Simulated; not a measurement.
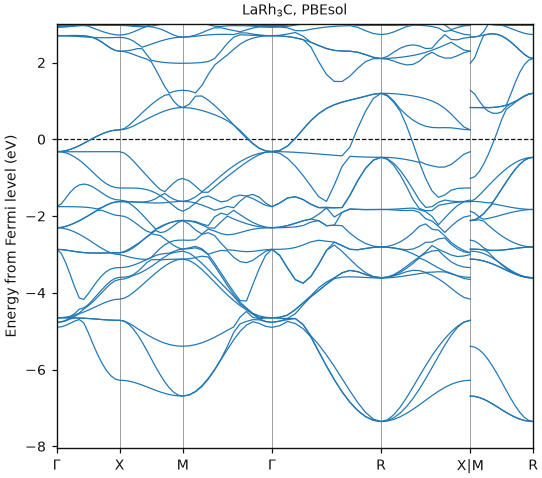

Band structure of cubic antiperovskite-type LaRh3C, space group Pm-3m, 5 atoms in the cell (cubic a = 4.267 Å). PBEsol, built-in PAW, no spin polarisation, no spin-orbit coupling, 6×6×6 k mesh, 420 eV cutoff, Fermi-Dirac smearing of 0.05 eV. Energies are counted from the Fermi level.

A metal: 3 bands cross the Fermi level along this path. Bands cross the Fermi level on Γ–X, M–Γ, Γ–R, R–X and M–R, and not on X–M. At X the nearest levels lie 0.32 eV below and 0.25 eV above the Fermi level.

The PAW data sets were made with another functional. The cell is at −9 GPa in this functional. The cell is a database's computed one.

Timing: a run of the PBEsol band structure behind this (5 atoms in its input) took 12 s (wall time) on one thread of Intel Xeon at 2.3 GHz, with a peak memory of 0.46 GiB. The host was shared, and the program was a development build.
